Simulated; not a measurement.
# Phonon dispersion of KCdF₃

KCdF₃ in the cubic space group Pm3̄m, a = 4.385 Å. The phonons were computed with PBEsol by density-functional perturbation theory on 4 × 4 × 4 wavevectors, at the computed lattice constants.

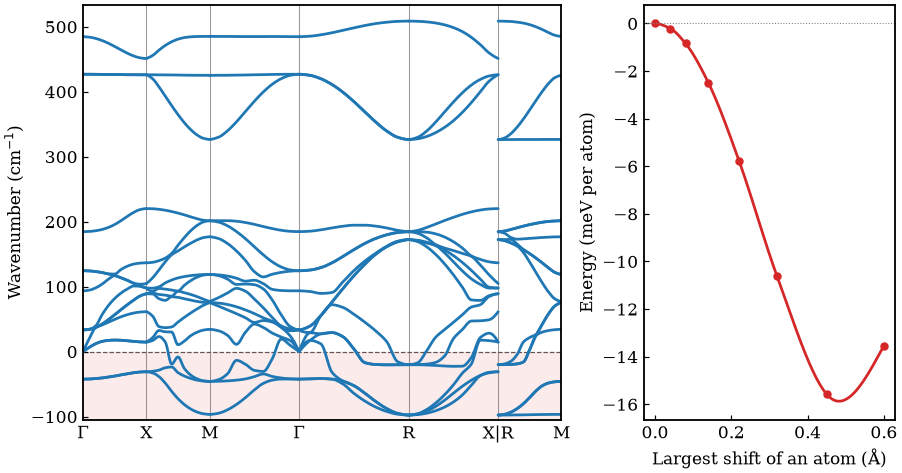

Imaginary frequencies are drawn below zero, as usual. Six branches dip below zero; the softest mode has 97.6i cm⁻¹, at R. A static lattice of this kind isn't a minimum of the energy with PBEsol: displacing the atoms along the softest mode lowers it. In it F has 100 % of the kinetic energy. The right-hand panel shows the energy as the atoms are moved along this pattern in the fixed cell: it falls to −15.6 meV per atom at a shift of about 0.45 Å and then rises again, one side of a double well. Interpolated over the whole Brillouin zone, roughly 22 % of the modes are imaginary.

Whether KCdF₃ takes this structure at room conditions isn't tested here.

Measured cost: 14 min on 4 threads of Arm Neoverse V1, shared host (DFPT phonons, PBEsol, KCdF3, 5 atoms, k-mesh 8×8×8, cutoff 420 eV, q-mesh 4×4×4).
